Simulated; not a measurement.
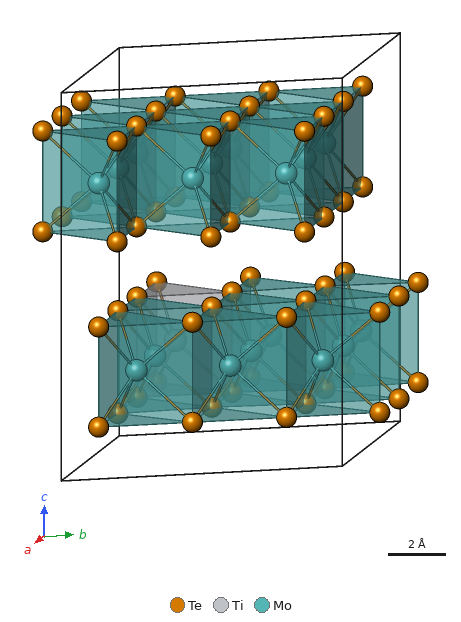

Figure 1. The structure as given in the input (polyhedral view of the cell of the calculation, seen slightly off an axis; polyhedra are completed across the faces of the cell). An atom can appear more than once, as a periodic image.

# Run report: TiMo17Te36, single-point calculation (part 1 of 2)

TiMo17Te36 (defect cell, 54 atoms in the cell), computed with DFT PBE, scalar-relativistic, plane waves, PAW, spin-polarised.

The structure derives from an entry of the Crystallography Open Database.

The program's output:
```
Warning: the band count 433 (scf.n_extra_bands) hosts the net moment |M| = 1.0500 μB (N_el = 826) but caps the reachable moment at 2·n_bands − N_el = 40.0000 μB, below the 497 bands that the automatic rule leaves for it — a moment growing past the seed, or the majority channel's smearing tail, pins there with fewer empty majority states than that count leaves; raise or omit scf.n_extra_bands unless the cap is intended
Warning: checkpoint.read: spin seed differs: saved a74ea9cdb3e2…, current 976b7e042b5e…; the loaded state replaces the seed-built initial guess (but the starting_ns of a DFT+U solve that opens without the state's occupation matrices), so the run may converge into the producing seed's basin, or, where the symmetry group that follows from this deck's starting moments and starting_ns does not hold the saved magnetisation, lose that magnetisation at its first build. Where atoms have moved since the state was saved, this difference can also decide whether moments are moved with them. A self-consistent run of this deck without the state starts from its starting moments and, under a DFT+U term, its starting_ns
scf.n_extra_bands = 20 over 413 filled bands (N_el = 826.0): the run solves 433 bands
Engine: dft, aarch64-unknown-linux-gnu
Pseudopotentials: kind: paw
Pseudopotential: Te, paw, valence charge 16, recommended cutoff 420 eV (normal), Te.paw
Pseudopotential: Ti, paw, valence charge 12, recommended cutoff 420 eV (normal), Ti.paw
Pseudopotential: Mo, paw, valence charge 14, recommended cutoff 420 eV (normal), Mo.paw
Functional definition: PBE
  parameter kappa = 0.804
  parameter beta = 0.06672455060314922
  exchange = pbe_x(kappa = kappa, mu = beta*pi^2/3)
  correlation = pbe_c(beta = beta)
Crystal: 54 atoms, lattice volume = 1348.101 Å³
Basis set: ecut = 420 eV, 26369 PW (Γ), exchange–correlation on 144×144×192 points (8 copies of the dense FFT grid, shifted against one another)
Bands: 433, of which v1, the nominal top of the filled ones, is band 413 counted from 1 (412 counted from 0)
Symmetry: 1 space group operations
Space group: P1 (ITA 1), of the structure as read, at distance tolerance 1.1e-4 Å
Magnetic group: BNS 1.1 (UNI 1), of the structure as read, at distance tolerance 1.1e-4 Å
k-points: 5 of 9 (time reversal used)
Non-local potential: Te, projectors of the file, l = 0: 2, l = 1: 2, l = 2: 2, l = 3: 2
Non-local potential: Ti, projectors of the file, l = 0: 3, l = 1: 2, l = 2: 3, l = 3: 1
Non-local potential: Mo, projectors of the file, l = 0: 3, l = 1: 2, l = 2: 2, l = 3: 1
PAW form: soft (Blöchl's): semilocal exchange-correlation on the pseudo side does not see the compensation charge
PAW one-centre angular grid: Te, 590 points (default); XC on 64 Gauss nodes
PAW one-centre angular grid: Ti, 590 points (default); XC on 64 Gauss nodes
PAW one-centre angular grid: Mo, 590 points (default); XC on 64 Gauss nodes
Initial density: read from a saved state, or passed on in memory by an earlier SCF of this step, an earlier step, the calling program or the single point that the run made first
Stability of the state it starts from, as read at its close in the collinear treatment: not read negative (Ritz values of 1 − χ₀K, real part plus size of imaginary part, from 0.62 to 0.65, by its mixing steps under no symmetry); its run was given moments
Starting moments: Σ|m| = 1.07 μB on 24 of 54 sites; this step starts from the density that it was given
Initial wavefunctions: pseudopotential atomic-orbital guess
Functional: x = pbe(κ = 0.804, μ = 0.2195149727645171), c = pbe(β = 0.06672455060314922)
iter 1 solved again at ethr=3.42e-8 eV; its pass at ethr=3.10e-3 eV (dr2=2.83e-4 eV) is discarded
SCF iter   1: F=—  HF=-338044.130877 eV  |F-HF|=—  |Δ(HF+E_count)|=         —  Δρ=4.95e-7 (↑4.95e-7 ↓3.97e-7)  dr2=2.47e-8  dr2_m=1.77e-10  M=-1.393 μB ∫|m|=1.562 μB  β_m=0.30  ethr=3.42e-8  ⟨swp⟩=5.1  Hψ=34642  notcnv=0
eigensolver tolerance schedule: the retry pair's looser diagonalisation over-reported the residual by 11462.88 of it (diagonalisation noise at 0.14 of the residual, at the tolerance the schedule requests for it); recorded, not acted on — ethr = c·dr2/N_el stays at c = 1.0e-1
preconditioner: auto → Kerker (q_TF=auto, 2.514 Å⁻¹)  [metal: Δε(μ)=0.024 eV  Ē_g=5.756 eV  σ=0.050 eV  W_gap=0.26  n_scr=340 (ndim 8)  ℏωp=18.1 eV  f_vac=0.017  D(μ)=19.32/eV (n_scr^D=96)]
spin=Collinear: Kerker preconditioning applied to the charge; magnetization (m = ρ↑ − ρ↓) channel mixes plain (no charge-response kernel on spin).
SCF iter   2: F=—  HF=-338044.132559 eV  |F-HF|=—  |Δ(HF+E_count)|=   1.68e-3  Δρ=2.42e-7 (↑2.42e-7 ↓1.82e-7)  dr2=5.53e-9  dr2_m=1.03e-10  M=-1.393 μB ∫|m|=1.562 μB  β_m=0.34  ethr=2.98e-12  ⟨swp⟩=5.8  Hψ=16738  notcnv=0
SCF iter   3: F=-338044.132559 eV  HF=-338044.132559 eV  |F-HF|=2.33e-9  |Δ(HF+E_count)|=  5.82e-11  Δρ=1.89e-7 (↑1.89e-7 ↓1.45e-7)  dr2=4.31e-9  dr2_m=7.35e-11  M=-1.393 μB ∫|m|=1.562 μB  ethr=1.00e-12  ⟨swp⟩=1.0  Hψ=8707  notcnv=0
SCF 1 converged in 3 iterations: F = -338044.132559 eV  dr2 = 4.31e-9
  greatest PAW one-centre occupation: 0.999 electrons in one spin orbital (limit 2), on the Ti atom at site 36 (counted from 0), in its partial waves of l = 0
NSCF: frozen V_eff on 5 k-points
SCF converged after 3 iterations
Magnetization: -1.3933 μB (412.3034 up, 413.6966 down)
Absolute magnetization: 1.5664 μB (∫|ρ↑−ρ↓|, with the PAW one-centre terms)
Spin contamination: 0.0151 ħ² per cell (⟨S²⟩ above its minimum at these occupations)
Per-site moments (μB) at R_I (Å): [(0.00012084906595353123, 1.1234152180416597), (-0.0010688528491303716, 1.12292592141604), (-0.001079613417841007, 1.1229526779347152), (-0.0010487375576961565, 1.1229068660064194), (-0.0010619908354464946, 1.1229010248481734), (-0.0005206131631032499, 1.122961540021078), (-0.0010554794850633393, 1.122881706693002), (8.553744906851765e-5, 1.1232961841540408), (-0.00107657302792364, 1.1228948887616876), (0.0013010155102370971, 1.1298283212042952), (0.0010672181537326189, 1.1290028614812881), (-0.00189473108255795, 1.1148779528519144), (-0.0021686614340426843, 1.1149171258407227), (-0.006958240796971573, 1.1227181827235844), (-0.002010151047446206, 1.1147433873047685), (0.001505796610219687, 1.130018106511853), (-0.0066888615779439374, 1.1227188896473987), (-0.006224151251309446, 1.1227351303338748), (0.00014108426775363882, 1.123461300472288), (-0.0010209644831739408, 1.1229840343497008), (-0.0010311298151092474, 1.1230104359191047), (-0.0010014973829333338, 1.1228943917394372), (-0.0010136111533007597, 1.122928379026685), (-0.00047484348294800106, 1.1230648918292863), (-0.0010078431568715169, 1.1229477025015615), (0.00011365233168872074, 1.1233401032978265), (-0.00102912859520122, 1.1229231813765725), (0.0011971224995857362, 1.1297697116443892), (0.0009680321449724369, 1.1289034702425162), (-0.001935913811038348, 1.1148676220748448), (-0.0022014859390974634, 1.1148303915060436), (-0.007007010448514332, 1.1225685641859346), (-0.0020472056706404636, 1.114648056949814), (0.001400886520965822, 1.129905365908017), (-0.006733840809956381, 1.1226265584922692), (-0.0062680835471215866, 1.122613719217818), (-0.14964762028449785, 1.1289034702425162), (-0.10961600887029634, 1.1150352321453314), (-0.11886965733570515, 1.1148676220748448), (-0.10933597707250788, 1.1152465963879363), (-0.10658243931294274, 1.115310983246708), (0.012402098113688937, 1.1283645403252425), (-0.11447334105768334, 1.1148303915060436), (-0.08173161567684983, 1.1225685641859346), (-0.12122931490458683, 1.114648056949814), (-0.005299088056138472, 1.1228943917394372), (-0.0053613002489425205, 1.1229010248481734), (-0.005552122103528419, 1.1230448619257878), (-0.005680869406891084, 1.122961540021078), (-0.008999320192492815, 1.1230582842548416), (-0.005595985272560889, 1.1230088734387826), (-0.005293465256058356, 1.122881706693002), (-0.009136966969932004, 1.1230235769776438), (-0.009406292395664664, 1.1230911795978058)]
Free energy (F): -338044.132559 eV
Harris-Foulkes:  -338044.132559 eV  (|F-HF|=2.33e-9)
Internal energy: -338044.108411 eV  (E = F + TS)
E sigma→0 (E₀):  -338044.120485 eV
Entropy (-TS):   -0.024148 eV (-0.447 meV/atom)
Fermi energy:    12.391296 eV
--- Per-component energies (eV) ---
  E_band       = -10336.838311
  E_kinetic    = 14315.591663
  E_local      = -65689.063096  (includes V_loc(G=0)·N_el)
  E_nonlocal   = -8709.301387
  E_hartree    = 36926.873216
  E_xc         = -7707.896511
  E_vxc        = -7788.108103  (∫ρ·V_xc dr)
  E_paw        = -223331.206324  (= ΣΔE_a)
  E_vpaw       = -16319.697500  (= ΣTr[D̂ρ^β])
  E_aug_tail   = -0.005436  (compensation charges beyond the density's cutoff)
  E_ewald      = -83849.100536
  E_smearing   = -0.024148  (= −TS)
  E_closure    = 0.000000  (closes the sum)
  Σ components = -338044.132559   (vs F -338044.132559, Δ=0.00e0)
--- Forces (eV/Å), atoms counted from 1 ---
  atom   1  Te    -0.00043355     0.00045435    -0.01021101
  atom   2  Te     0.00364759     0.00287106     0.00058006
  atom   3  Te     0.00473094     0.00319319     0.00102635
  atom   4  Te     0.00080048    -0.00508755     0.00113111
  atom   5  Te    -0.00358593     0.00330451     0.00195298
  atom   6  Te    -0.00014368    -0.00062412     0.01275239
  atom   7  Te    -0.00075649    -0.00482169    -0.00068121
  atom   8  Te    -0.00062100    -0.00058821     0.00114127
  atom   9  Te    -0.00407759     0.00131325     0.00138648
  atom  10  Te     0.00218489    -0.00160673     0.00066504
  atom  11  Te     0.00088270     0.00413650     0.00402083
  atom  12  Te    -0.00036911     0.00257634    -0.00007627
  atom  13  Te    -0.00221163    -0.00204406     0.00358798
  atom  14  Te     0.00534603     0.00017784    -0.00148150
  atom  15  Te    -0.00125425     0.00368121     0.00007597
  atom  16  Te    -0.00202565    -0.00380929     0.00141066
  atom  17  Te    -0.00403826     0.00178257    -0.00422028
  atom  18  Te     0.00305582    -0.00582803    -0.00329152
  atom  19  Te    -0.00011286     0.00036544     0.01065045
  atom  20  Te     0.00432882     0.00243544    -0.00029464
  atom  21  Te     0.00390145     0.00368227    -0.00109847
  atom  22  Te    -0.00013883    -0.00479322     0.00063389
  atom  23  Te    -0.00442059     0.00227993    -0.00067606
  atom  24  Te    -0.00047825    -0.00070712    -0.01415289
  atom  25  Te     0.00031923    -0.00484081    -0.00014785
  atom  26  Te    -0.00017084    -0.00039292    -0.00100057
  atom  27  Te    -0.00386663     0.00174986    -0.00167470
  atom  28  Te     0.00123600    -0.00139708    -0.00113517
  atom  29  Te     0.00075001     0.00338725    -0.00385969
  atom  30  Te    -0.00221270     0.00264155     0.00034188
  atom  31  Te    -0.00305138    -0.00051459    -0.00149646
  atom  32  Te     0.00394817     0.00022280     0.00291704
  atom  33  Te     0.00059158     0.00184555     0.00171249
  atom  34  Te     0.00006712    -0.00302003     0.00024615
  atom  35  Te    -0.00326912     0.00140458     0.00384527
  atom  36  Te     0.00257080    -0.00508928     0.00414317
  atom  37  Ti     0.00063300    -0.00632172    -0.00158190
  atom  38  Mo    -0.00785463    -0.00399349    -0.00154323
  atom  39  Mo    -0.00457709    -0.00505030    -0.00027838
  atom  40  Mo     0.00157951     0.00961629    -0.00254817
  atom  41  Mo     0.00523668     0.00025039    -0.00100271
  atom  42  Mo    -0.00202795     0.00123508    -0.00349076
  atom  43  Mo     0.00346454     0.00815407    -0.00127183
  atom  44  Mo     0.00157040    -0.00245232    -0.00383703
  atom  45  Mo     0.00367198    -0.00369850    -0.00216361
  atom  46  Mo    -0.00430850     0.00161149     0.00046632
  atom  47  Mo    -0.00185034    -0.00716644     0.00087261
  atom  48  Mo    -0.01517691    -0.00555522    -0.00035088
  atom  49  Mo    -0.00232726     0.01840774     0.00118741
  atom  50  Mo     0.00817416     0.00285051     0.00009683
  atom  51  Mo     0.01460862    -0.00671488     0.00146939
  atom  52  Mo     0.00553922     0.00532820     0.00088553
  atom  53  Mo    -0.00724318     0.00094447     0.00235163
  atom  54  Mo    -0.00023593    -0.00578751     0.00201769
  max |Σ_I F_I| component: 2.08e-6 eV/Å
--- Band table (eV; the first three rows and the last of 10) ---
  k-point 0 ↑: bands = ["-48.4590", "-48.4546", "-48.4545", "-48.4504", "-48.4473", "-48.4473", "-48.4465", "-48.4438", "-48.4438", "-48.4100", ... 223 levels left out ..., "-22.4506", "-22.4498", "-22.4495", "-22.4494", "-22.4440", "-22.4429", "-22.4302", "-22.4213", "-22.4136", "-22.4132", "-22.4131", "-22.3887", "-22.3873", "-22.3500", "-22.3486", "-22.3306", "-20.4450", "-20.4433", "-20.3615", "-0.6105", "-0.2494", "0.2092", "0.7340", "0.7426", "0.7435", "0.7438", "0.7798", "0.7803", "0.8116",
      "1.0249", "1.0325", "1.0332", "1.0995", "1.0996", "1.1890", "1.2022", "1.2100", "1.2103", "1.2619", "1.2630", "1.2910", "1.5477", "1.5708", "1.5712", "1.6470", "1.6486", "1.7139", "1.8708", "1.8718", "2.0013", "2.0024", "2.0626", "2.0642", "2.2311", "2.2315", "6.5369", "7.5009", "7.5059", "7.5063", "7.5270", "7.5467", "7.5468", "7.5597", "7.5600", "7.7091", "7.7092", "7.7763", "7.8094", "7.8529",
      "7.8541", "7.8760", "7.9304", "7.9311", "7.9315", "7.9742", "7.9750", "8.1170", "8.2097", "8.2130", "8.2135", "8.2442", "8.2455", "8.3115", "8.3293", "8.3297", "8.3303", "8.3318", "8.3328", "8.3477", "8.3492", "8.4124", "8.5376", "8.5845", "8.5856", "8.5862", "8.5876", "8.6763", "8.6827", "8.6850", "9.0177", "9.0181", "9.0491", "9.1202", "9.1331", "9.1336", "9.1633", "9.1942", "9.1948", "9.2568",
      "9.2757", "9.2802", "9.3101", "9.4200", "9.4210", "10.1601", "10.1898", "10.1901", "10.2005", "10.2113", "10.2114", "10.2575", "10.3193", "10.3200", "10.3575", "10.3719", "10.3732", "10.4239", "10.4245", "10.4599", "10.4661", "10.5558", "10.5629", "10.5689", "10.5697", "10.5850", "10.5851", "10.7531", "10.7533", "10.7764", "10.7782", "11.0287", "11.0666", "11.0687", "11.1085", "11.1088", "11.1103", "11.1558", "11.1568", "11.1573",
      "11.1600", "11.2237", "11.2260", "11.3285", "11.3377", "11.3385", "11.3550", "11.3626", "11.3628", "11.4274", "11.4292", "11.5150", "11.5423", "11.5428", "11.5430", "11.5575", "11.5581", "11.6718", "11.7398", "11.7878", "11.7895", "11.8006", "11.8060", "11.8123", "11.8770", "11.8817", "12.1019", "12.1579", "12.1588", "12.4614", "12.5427", "12.5478", "13.3605", "13.3605", "13.4374", "13.5213", "13.5311", "13.5316", "13.5514", "13.5636",
      "13.5647", "13.5704", "13.5713", "13.7970", "13.8414", "13.9022", "13.9035", "13.9295", "13.9376", "13.9383", "14.0771"]
```

A run of the calculation behind this (54 atoms in its input, 3 SCF iterations) took 18 min of wall time on 8 threads of Arm Neoverse N1, with a peak memory of 12 GiB. Launch command: `dft run input.yaml --threads 8 --pin off --max-ram 16384MiB --backend cpu --events-out ev --progress --plain --runs-dir out`. The machine was shared with other jobs. The program was a development build.
